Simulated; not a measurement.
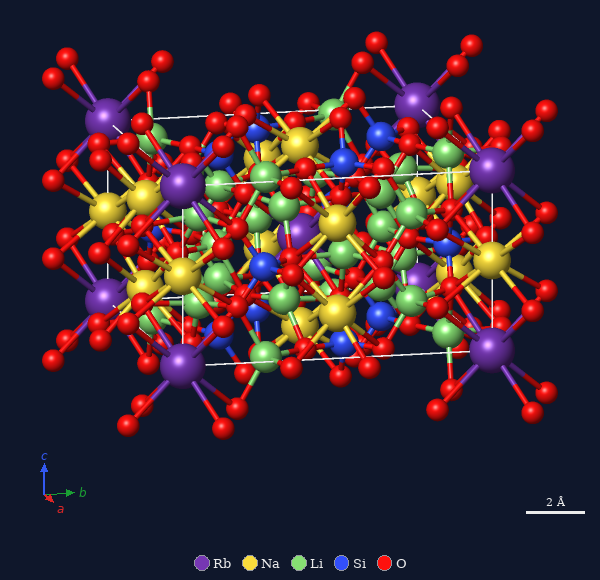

The input geometry (ball-and-stick view of the cell 2 times as large as that of the calculation, set on its symmetry axes, seen slightly off an axis; bonded neighbours outside the cell are drawn too).

Field-gradient calculation of RbNa$_{3}$Li$_{12}$Si$_{4}$O$_{16}$ (part 1 of 2)

System: RbNa$_{3}$Li$_{12}$Si$_{4}$O$_{16}$ (36 atoms in the cell).
Method: DFT, PBE, plane waves, PAW, no spin polarisation.

The structure derives from a Materials Project entry.

Input file:
```yaml
crystal:
  lattice:
    - [-5.492709, 5.492709, 3.177891]
    - [5.492709, -5.492709, 3.177891]
    - [5.492709, 5.492709, -3.177891]
  atoms:
    - { symbol: Rb, position: [0.0, 0.0, 0.0] }
    - { symbol: Na, position: [0.75, 0.25, 0.5] }
    - { symbol: Na, position: [0.25, 0.75, 0.5] }
    - { symbol: Na, position: [0.5, 0.5, 0.0] }
    - { symbol: Li, position: [0.71373, 0.927528, 0.641258] }
    - { symbol: Li, position: [0.927528, 0.28627, 0.213798] }
    - { symbol: Li, position: [0.28627, 0.072472, 0.358742] }
    - { symbol: Li, position: [0.072472, 0.71373, 0.786202] }
    - { symbol: Li, position: [0.364299, 0.490668, 0.34149] }
    - { symbol: Li, position: [0.022809, 0.364299, 0.873631] }
    - { symbol: Li, position: [0.635701, 0.509332, 0.65851] }
    - { symbol: Li, position: [0.149178, 0.022809, 0.65851] }
    - { symbol: Li, position: [0.850822, 0.977191, 0.34149] }
    - { symbol: Li, position: [0.509332, 0.850822, 0.873631] }
    - { symbol: Li, position: [0.977191, 0.635701, 0.126369] }
    - { symbol: Li, position: [0.490668, 0.149178, 0.126369] }
    - { symbol: Si, position: [0.4251535, 0.7802055, 0.205359] }
    - { symbol: Si, position: [0.7802055, 0.5748465, 0.355052] }
    - { symbol: Si, position: [0.2197945, 0.4251535, 0.644948] }
    - { symbol: Si, position: [0.5748465, 0.2197945, 0.794641] }
    - { symbol: O, position: [0.366962, 0.086679, 0.88691] }
    - { symbol: O, position: [0.086679, 0.199769, 0.719717] }
    - { symbol: O, position: [0.199769, 0.480052, 0.11309] }
    - { symbol: O, position: [0.480052, 0.366962, 0.280283] }
    - { symbol: O, position: [0.913321, 0.800231, 0.280283] }
    - { symbol: O, position: [0.633038, 0.913321, 0.11309] }
    - { symbol: O, position: [0.519948, 0.633038, 0.719717] }
    - { symbol: O, position: [0.800231, 0.519948, 0.88691] }
    - { symbol: O, position: [0.8393685, 0.4351555, 0.274524] }
    - { symbol: O, position: [0.5648445, 0.8393685, 0.404213] }
    - { symbol: O, position: [0.4351555, 0.1606315, 0.595787] }
    - { symbol: O, position: [0.1606315, 0.5648445, 0.725476] }
    - { symbol: O, position: [0.325194, 0.892121, 0.217315] }
    - { symbol: O, position: [0.107879, 0.325194, 0.433073] }
    - { symbol: O, position: [0.892121, 0.674806, 0.566927] }
    - { symbol: O, position: [0.674806, 0.107879, 0.782685] }
kpoints:
  mp_grid: { grid: [4, 4, 4] }
scf:
  occupations: { method: fermi_dirac, width: 0.02 }
hamiltonian:
  xc: pbe
  pseudopotentials: { kind: paw }
output:
  forces: true
  stress: true
  populations: true
  efg:
    quadrupole_moments_barn: { Rb: 0.1335, Na: 0.104, Li: -0.0401, O: -0.02558 }
    contact_densities: true
  write_density: true
  write_potential: true
  elf: true
  volumetric_format: npy
basis:
  xc_grid: 2
```

Command:
```bash
dft run input.yaml --threads 1 --pin off --max-ram 2560MiB --backend cpu --events-out ev --progress --plain --runs-dir out
```

Log:
```
Rb: output.efg is read without spin–orbit coupling, which moves field gradients at and beside such atoms by some per cent and up to a factor of two; PAW files take it under magnetization.noncollinear and magnetization.spin_orbit
Engine: dft, x86_64-unknown-linux-gnu
Pseudopotentials: kind: paw
Pseudopotential: Rb, paw, valence charge 9, recommended cutoff 420 eV (normal), Rb.paw
Pseudopotential: Na, paw, valence charge 9, recommended cutoff 420 eV (normal), Na.paw
Pseudopotential: Li, paw, valence charge 3, recommended cutoff 420 eV (normal), Li.paw
Pseudopotential: Si, paw, valence charge 4, recommended cutoff 420 eV (normal), Si.paw
Pseudopotential: O, paw, valence charge 6, recommended cutoff 420 eV (normal), O.paw
Functional definition: PBE
  parameter kappa = 0.804
  parameter beta = 0.06672455060314922
  exchange = pbe_x(kappa = kappa, mu = beta*pi^2/3)
  correlation = pbe_c(beta = beta)
Crystal: 36 atoms, lattice volume = 383.506 Å³
Basis set: ecut = 420 eV, 7447 PW (Γ), exchange–correlation on 120×120×120 points (8 copies of the dense FFT grid, shifted against one another)
Bands: 128, of which v1, the nominal top of the filled ones, is band 92 counted from 1 (91 counted from 0)
Symmetry: 8 space group operations
Space group: I4/m (ITA 87), of the structure as read, at distance tolerance 7.3e-5 Å
k-points: 14 of 64
Non-local potential: Rb, projectors of the file, l = 0: 3, l = 1: 2, l = 2: 2
Non-local potential: Na, projectors of the file, l = 0: 3, l = 1: 2, l = 2: 1
Non-local potential: Li, projectors of the file, l = 0: 3, l = 1: 2, l = 2: 1
Non-local potential: Si, projectors of the file, l = 0: 2, l = 1: 2, l = 2: 2
Non-local potential: O, projectors of the file, l = 0: 2, l = 1: 2, l = 2: 1
PAW form: soft (Blöchl's): semilocal exchange-correlation on the pseudo side does not see the compensation charge
PAW one-centre angular grid: Rb, 110 points (default); XC on 64 Gauss nodes
PAW one-centre angular grid: Na, 110 points (default); XC on 64 Gauss nodes
PAW one-centre angular grid: Li, 110 points (default); XC on 64 Gauss nodes
PAW one-centre angular grid: Si, 110 points (default); XC on 64 Gauss nodes
PAW one-centre angular grid: O, 110 points (default); XC on 64 Gauss nodes
Initial density: superposition of atomic densities (neutral atoms: chi_scale 0, normalization atom), corrected by the library's trained network
Initial wavefunctions: pseudopotential atomic-orbital guess
Functional: x = pbe(κ = 0.804, μ = 0.2195149727645171), c = pbe(β = 0.06672455060314922)
SCF iter   1: F=—  HF=-21849.021128 eV  |F-HF|=—  |Δ(HF+E_count)|=         —  Δρ=1.37e-3  dr2=1.33e-2  ethr=1.77e-3  ⟨swp⟩=6.0  Hψ=7729  notcnv=0  defer=168
preconditioner: auto → Resta (q_TF=auto, 2.414 Å⁻¹)  ε∞=2.9  [insulator: Δε(μ)=4.690 eV  Ē_g=17.141 eV  σ=0.020 eV  W_gap=1.00  n_scr=90 (ndim 8)  ℏωp=23.4 eV  f_vac=0.013  D(μ)=0.00/eV (n_scr^D=0)  ε∞_Penn≈2.9]
SCF iter   2: F=—  HF=-21849.017469 eV  |F-HF|=—  |Δ(HF+E_count)|=   3.66e-3  Δρ=6.57e-4  dr2=2.52e-3  ethr=7.22e-6  ⟨swp⟩=2.0  Hψ=3411  notcnv=0  defer=420
SCF iter   3: F=—  HF=-21849.017865 eV  |F-HF|=—  |Δ(HF+E_count)|=   3.96e-4  Δρ=3.79e-4  dr2=5.41e-4  ethr=1.37e-6  ⟨swp⟩=2.0  Hψ=2050  notcnv=0  defer=420
SCF iter   4: F=—  HF=-21849.017822 eV  |F-HF|=—  |Δ(HF+E_count)|=   4.36e-5  Δρ=9.81e-5  dr2=5.42e-5  ethr=2.94e-7  ⟨swp⟩=2.0  Hψ=2124  notcnv=0  defer=420
SCF iter   5: F=—  HF=-21849.017945 eV  |F-HF|=—  |Δ(HF+E_count)|=   1.23e-4  Δρ=3.89e-5  dr2=5.46e-6  ethr=2.94e-8  ⟨swp⟩=2.0  Hψ=2435  notcnv=0  defer=420
SCF iter   6: F=—  HF=-21849.017948 eV  |F-HF|=—  |Δ(HF+E_count)|=   3.20e-6  Δρ=2.22e-5  dr2=1.57e-6  ethr=2.96e-9  ⟨swp⟩=2.1  Hψ=2303  notcnv=0  defer=420
SCF iter   7: F=—  HF=-21849.017948 eV  |F-HF|=—  |Δ(HF+E_count)|=   8.19e-8  Δρ=6.73e-6  dr2=1.22e-7  ethr=8.56e-10  ⟨swp⟩=2.0  Hψ=2205  notcnv=0  defer=420
SCF iter   8: F=-21849.017948 eV  HF=-21849.017948 eV  |F-HF|=8.02e-9  |Δ(HF+E_count)|=   8.91e-8  Δρ=1.30e-6  dr2=8.41e-9  ethr=5.43e-11  ⟨swp⟩=17.6  Hψ=14056  notcnv=0
SCF 1 converged in 8 iterations: F = -21849.017948 eV  dr2 = 8.41e-9
  greatest PAW one-centre occupation: 1.000 electrons in one spin orbital (limit 2), on the Li atom at site 14 (counted from 0), in its partial waves of l = 0
SCF converged after 8 iterations
Free energy (F): -21849.017948 eV
Harris-Foulkes:  -21849.017948 eV  (|F-HF|=8.02e-9)
Internal energy: -21849.017948 eV  (E = F + TS)
E sigma→0 (E₀):  -21849.017948 eV
Fermi energy:    5.970465 eV
--- Per-component energies (eV) ---
  E_band       = -1871.229737
  E_kinetic    = 3850.867625
  E_local      = -11898.943075  (includes V_loc(G=0)·N_el)
  E_nonlocal   = 985.451320
  E_hartree    = 4135.859986
  E_xc         = -1806.102361
  E_vxc        = -2183.991558  (∫ρ·V_xc dr)
  E_paw        = -8245.933872  (= ΣΔE_a)
  E_vpaw       = -896.372468  (= ΣTr[D̂ρ^β])
  E_aug_tail   = 0.039711  (compensation charges beyond the density's cutoff)
  E_ewald      = -8870.257281
  E_smearing   = -0.000000  (= −TS)
  E_closure    = 0.000000  (closes the sum)
  Σ components = -21849.017948   (vs F -21849.017948, Δ=0.00e0)
--- Forces (eV/Å), atoms counted from 1 ---
  atom   1  Rb    -0.00000000     0.00000000     0.00000000
  atom   2  Na     0.00000000     0.00000000     0.00000000
  atom   3  Na     0.00000000     0.00000000     0.00000000
  atom   4  Na     0.00000000    -0.00000000    -0.00000000
  atom   5  Li    -0.00834613    -0.00256862    -0.00000000
  atom   6  Li     0.00256862    -0.00834613     0.00000000
  atom   7  Li     0.00834613     0.00256862    -0.00000000
  atom   8  Li    -0.00256862     0.00834613     0.00000000
  atom   9  Li     0.01109141     0.00638958    -0.00722093
  atom  10  Li     0.00638958    -0.01109141    -0.00722093
  atom  11  Li    -0.01109141    -0.00638958     0.00722093
  atom  12  Li    -0.01109141    -0.00638958    -0.00722093
  atom  13  Li     0.01109141     0.00638958     0.00722093
  atom  14  Li     0.00638958    -0.01109141     0.00722093
  atom  15  Li    -0.00638958     0.01109141     0.00722093
  atom  16  Li    -0.00638958     0.01109141    -0.00722093
  atom  17  Si     0.02422238     0.00889391     0.00000000
  atom  18  Si    -0.00889391     0.02422238     0.00000000
  atom  19  Si     0.00889391    -0.02422238     0.00000000
  atom  20  Si    -0.02422238    -0.00889391     0.00000000
  atom  21  O     -0.01763390     0.01348572     0.05552955
  atom  22  O     -0.01348572    -0.01763390     0.05552955
  atom  23  O      0.01763390    -0.01348572     0.05552955
  atom  24  O      0.01348572     0.01763390     0.05552955
  atom  25  O      0.01348572     0.01763390    -0.05552955
  atom  26  O      0.01763390    -0.01348572    -0.05552955
  atom  27  O     -0.01348572    -0.01763390    -0.05552955
  atom  28  O     -0.01763390     0.01348572    -0.05552955
  atom  29  O      0.05353651    -0.05024804     0.00000000
  atom  30  O     -0.05024804    -0.05353651     0.00000000
  atom  31  O      0.05024804     0.05353651     0.00000000
  atom  32  O     -0.05353651     0.05024804    -0.00000000
  atom  33  O     -0.05190691     0.03565593     0.00000000
  atom  34  O      0.03565593     0.05190691     0.00000000
  atom  35  O     -0.03565593    -0.05190691     0.00000000
  atom  36  O      0.05190691    -0.03565593     0.00000000
  max |Σ_I F_I| component: 4.16e-17 eV/Å
--- Stress (GPa, compression-positive) ---
       -0.104079      -0.000010       0.000000
        0.000010      -0.104079       0.000000
        0.000000       0.000000      -0.210653
  P = ⅓ Tr σ = -0.1396 GPa (-1.396 kbar)
--- PAW observables at the nuclei: V_zz in 10²¹ V/m², potentials from the cell's mean, atoms counted from 1 ---
  atom   1  Rb V_zz =    -1.310990   η = 0.0000   by run symmetry: allowed   C_q = -4.2319 MHz
            electrostatic potential = -5304.134656 V   contact ρ = 361970.873572 e/Å³
  atom   2  Na V_zz =    -0.376493   η = 0.0000   by run symmetry: allowed   C_q = -0.9468 MHz
            electrostatic potential = -977.418839 V   contact ρ = 5904.489262 e/Å³
  atom   3  Na V_zz =    -0.376493   η = 0.0000   by run symmetry: allowed   C_q = -0.9468 MHz
            electrostatic potential = -977.418839 V   contact ρ = 5904.489262 e/Å³
  atom   4  Na V_zz =    +0.663249   η = 0.0000   by run symmetry: allowed   C_q = +1.6679 MHz
            electrostatic potential = -976.803103 V   contact ρ = 5904.145928 e/Å³
  atom   5  Li V_zz =    +0.089361   η = 0.4943   by run symmetry: allowed   C_q = -0.0866 MHz
            electrostatic potential = -168.183057 V   contact ρ = 94.548923 e/Å³
  atom   6  Li V_zz =    +0.089361   η = 0.4943   by run symmetry: allowed   C_q = -0.0866 MHz
            electrostatic potential = -168.183057 V   contact ρ = 94.548923 e/Å³
  atom   7  Li V_zz =    +0.089361   η = 0.4943   by run symmetry: allowed   C_q = -0.0866 MHz
            electrostatic potential = -168.183057 V   contact ρ = 94.548923 e/Å³
  atom   8  Li V_zz =    +0.089361   η = 0.4943   by run symmetry: allowed   C_q = -0.0866 MHz
            electrostatic potential = -168.183057 V   contact ρ = 94.548923 e/Å³
  atom   9  Li V_zz =    +0.226298   η = 0.6442   by run symmetry: allowed   C_q = -0.2194 MHz
            electrostatic potential = -168.507035 V   contact ρ = 94.632206 e/Å³
  atom  10  Li V_zz =    +0.226298   η = 0.6442   by run symmetry: allowed   C_q = -0.2194 MHz
            electrostatic potential = -168.507035 V   contact ρ = 94.632206 e/Å³
  atom  11  Li V_zz =    +0.226298   η = 0.6442   by run symmetry: allowed   C_q = -0.2194 MHz
            electrostatic potential = -168.507035 V   contact ρ = 94.632206 e/Å³
  atom  12  Li V_zz =    +0.226298   η = 0.6442   by run symmetry: allowed   C_q = -0.2194 MHz
            electrostatic potential = -168.507035 V   contact ρ = 94.632206 e/Å³
  atom  13  Li V_zz =    +0.226298   η = 0.6442   by run symmetry: allowed   C_q = -0.2194 MHz
            electrostatic potential = -168.507035 V   contact ρ = 94.632206 e/Å³
  atom  14  Li V_zz =    +0.226298   η = 0.6442   by run symmetry: allowed   C_q = -0.2194 MHz
            electrostatic potential = -168.507035 V   contact ρ = 94.632206 e/Å³
  atom  15  Li V_zz =    +0.226298   η = 0.6442   by run symmetry: allowed   C_q = -0.2194 MHz
            electrostatic potential = -168.507035 V   contact ρ = 94.632206 e/Å³
  atom  16  Li V_zz =    +0.226298   η = 0.6442   by run symmetry: allowed   C_q = -0.2194 MHz
            electrostatic potential = -168.507035 V   contact ρ = 94.632206 e/Å³
  atom  17  Si V_zz =    +1.175064   η = 0.0624   by run symmetry: allowed
            electrostatic potential = -1356.322411 V   contact ρ = 12803.156771 e/Å³
  atom  18  Si V_zz =    +1.175064   η = 0.0624   by run symmetry: allowed
            electrostatic potential = -1356.322411 V   contact ρ = 12803.156771 e/Å³
  atom  19  Si V_zz =    +1.175064   η = 0.0624   by run symmetry: allowed
            electrostatic potential = -1356.322411 V   contact ρ = 12803.156771 e/Å³
  atom  20  Si V_zz =    +1.175064   η = 0.0624   by run symmetry: allowed
            electrostatic potential = -1356.322411 V   contact ρ = 12803.156771 e/Å³
  atom  21  O  V_zz =    +4.445519   η = 0.0541   by run symmetry: allowed   C_q = -2.7496 MHz
            electrostatic potential = -620.261138 V   contact ρ = 2155.668051 e/Å³
  atom  22  O  V_zz =    +4.445519   η = 0.0541   by run symmetry: allowed   C_q = -2.7496 MHz
            electrostatic potential = -620.261138 V   contact ρ = 2155.668051 e/Å³
  atom  23  O  V_zz =    +4.445519   η = 0.0541   by run symmetry: allowed   C_q = -2.7496 MHz
            electrostatic potential = -620.261138 V   contact ρ = 2155.668051 e/Å³
  atom  24  O  V_zz =    +4.445519   η = 0.0541   by run symmetry: allowed   C_q = -2.7496 MHz
            electrostatic potential = -620.261138 V   contact ρ = 2155.668051 e/Å³
  atom  25  O  V_zz =    +4.445519   η = 0.0541   by run symmetry: allowed   C_q = -2.7496 MHz
            electrostatic potential = -620.261138 V   contact ρ = 2155.668051 e/Å³
  atom  26  O  V_zz =    +4.445519   η = 0.0541   by run symmetry: allowed   C_q = -2.7496 MHz
            electrostatic potential = -620.261138 V   contact ρ = 2155.668051 e/Å³
  atom  27  O  V_zz =    +4.445519   η = 0.0541   by run symmetry: allowed   C_q = -2.7496 MHz
            electrostatic potential = -620.261138 V   contact ρ = 2155.668051 e/Å³
  atom  28  O  V_zz =    +4.445519   η = 0.0541   by run symmetry: allowed   C_q = -2.7496 MHz
            electrostatic potential = -620.261138 V   contact ρ = 2155.668051 e/Å³
  atom  29  O  V_zz =    +4.406485   η = 0.1684   by run symmetry: allowed   C_q = -2.7255 MHz
            electrostatic potential = -620.333668 V   contact ρ = 2155.247501 e/Å³
  atom  30  O  V_zz =    +4.406485   η = 0.1684   by run symmetry: allowed   C_q = -2.7255 MHz
            electrostatic potential = -620.333668 V   contact ρ = 2155.247501 e/Å³
  atom  31  O  V_zz =    +4.406485   η = 0.1684   by run symmetry: allowed   C_q = -2.7255 MHz
            electrostatic potential = -620.333668 V   contact ρ = 2155.247501 e/Å³
  atom  32  O  V_zz =    +4.406485   η = 0.1684   by run symmetry: allowed   C_q = -2.7255 MHz
            electrostatic potential = -620.333668 V   contact ρ = 2155.247501 e/Å³
  atom  33  O  V_zz =    +4.935592   η = 0.1800   by run symmetry: allowed   C_q = -3.0528 MHz
            electrostatic potential = -620.303339 V   contact ρ = 2155.309681 e/Å³
  atom  34  O  V_zz =    +4.935592   η = 0.1800   by run symmetry: allowed   C_q = -3.0528 MHz
            electrostatic potential = -620.303339 V   contact ρ = 2155.309681 e/Å³
  atom  35  O  V_zz =    +4.935592   η = 0.1800   by run symmetry: allowed   C_q = -3.0528 MHz
            electrostatic potential = -620.303339 V   contact ρ = 2155.309681 e/Å³
```

Cost: the run behind this (36 atoms in its input) needed 47 s of wall time on one thread of AMD EPYC 9R14 (Zen 4). The host was shared, so the time is rough. The program was a development build.
